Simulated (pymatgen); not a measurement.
# Reading strain from powder lines: CsCo₂S₂

CsCo₂S₂, tetragonal, space group I4/mmm (No. 139), a = 3.766 Å and c = 14.736 Å (computed by DFT). Kinematic patterns for X-rays of 1.39222 Å, computed for this cell and for copies with all axes scaled by −1.0 % and +1.0 %.

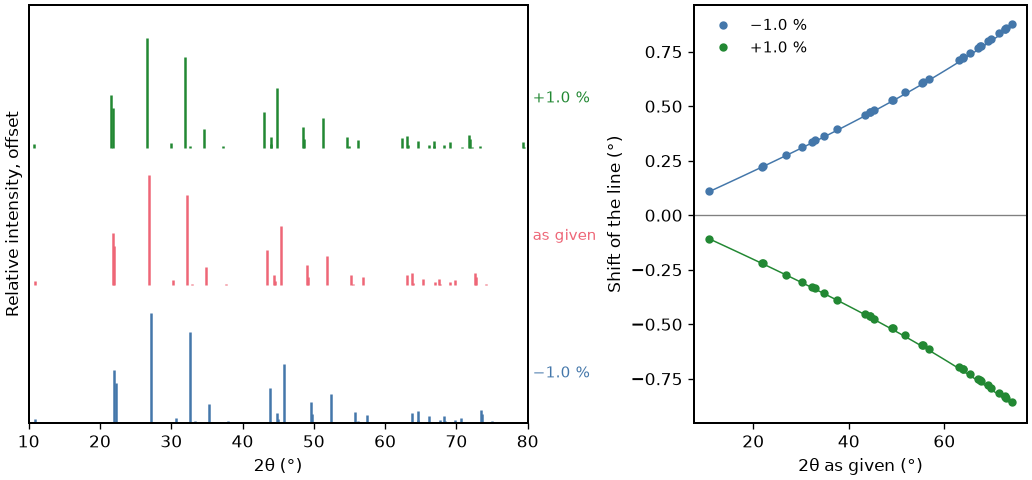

When every axis shrinks by 1.0 %, (002) at 10.84° moves by 0.11° and (305) at 74.14° by 0.88°. Differentiating Bragg's law gives Δ(2θ) = −2 tan θ · Δd/d (the curves on the right), so the same strain shifts lines at high angles most. That's why lattice constants are best taken from them. The structure is taken as given: this run doesn't tell whether it is the form that the compound takes at room conditions.

Wall times of the underlying runs (pymatgen, X-ray powder pattern, CsCo2S2): 3 runs, 1.3 to 1.4 s each, on 1 thread of Arm Neoverse V2, shared host.
